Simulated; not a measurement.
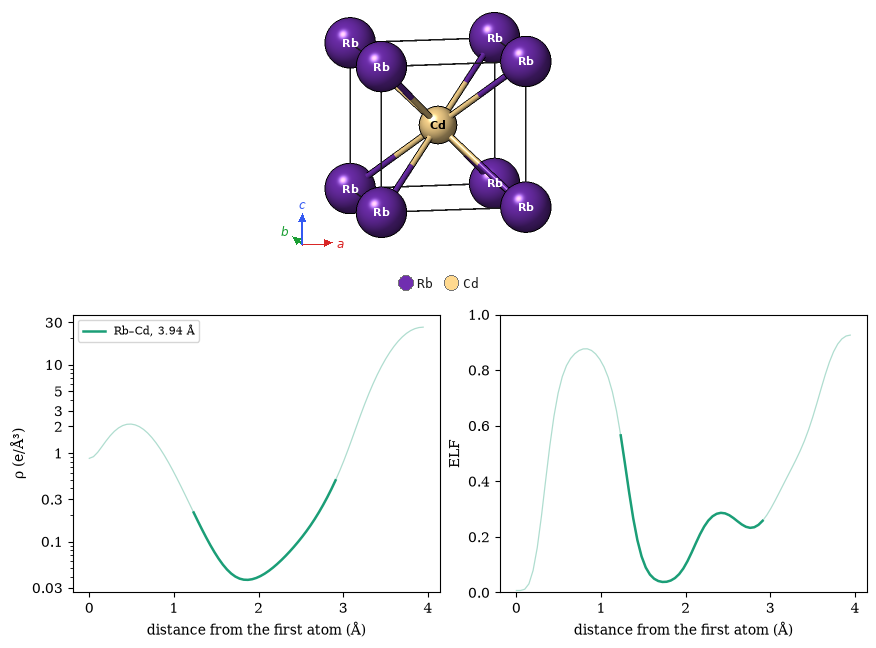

*RbCd. Valence electron density and electron localisation function along straight lines between neighbouring atoms. Thin, pale parts lie inside the atomic spheres. The structure is drawn too.*

Space group Pm-3m; a structure generated by program, which may or may not match a known phase; computed without spin polarisation.

Computed with DFT PBE, scalar-relativistic, plane waves, PAW.

Core electrons are frozen (PAW), and the valence fields are smoothed inside the atomic spheres.

```xyz
2
Lattice="4.5543 0.0000 0.0000 0.0000 4.5543 0.0000 0.0000 0.0000 4.5543" Properties=species:S:1:pos:R:3 pbc="T T T"
Rb    0.0000    0.0000    0.0000
Cd    2.2771    2.2771    2.2771
```

> What can be read from the curves?

Rb–Cd (3.94 Å): the density is about 0.04 e/Å³ at the midpoint; the ELF is about 0.10 at the midpoint: no shared electron pair shows on this line.

Cost: the PBE cell relaxation behind this (2 atoms in its input) needed 61 s of wall time on one thread of Intel Xeon at 2.5 GHz (Skylake/Cascade Lake), with a peak memory of 0.46 GiB. The host was shared, and the program was a development build.
